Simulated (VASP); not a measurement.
# The band structure of PbS

PbS, orthorhombic, space group Cmcm (No. 63), with a = 4.153 Å, b = 11.893 Å and c = 4.262 Å. The plot shows bands calculated in VASP with the SCAN functional (6 × 5 × 6 k-points). Zero is the top of the valence band.

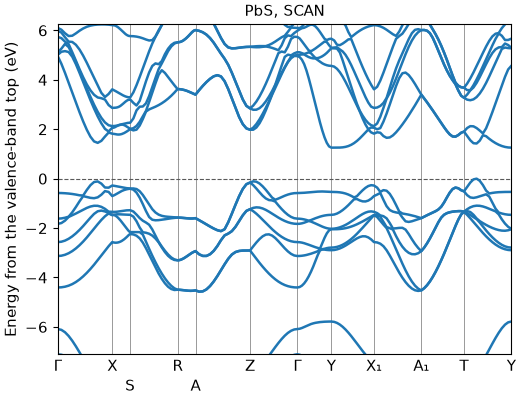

## Read from the plot

1. Where on the path does the valence band peak?
2. Where does the lowest empty state lie?
3. Is the gap on this path direct, and how large is it?

## Answers

1. Between T and Y (about 27 % of the way from T).
2. At Y.
3. Indirect, 1.25 eV; the smallest vertical gap is 1.42 eV.

No spin–orbit coupling is included, which for Pb changes the bands noticeably.

Run time: 2.6 min on 4 MPI ranks of Intel Xeon 6975P-C (Granite Rapids), shared host (VASP, SCF and bands, SCAN, PbS, 4 atoms, k-mesh 6×5×6, cutoff 400 eV).
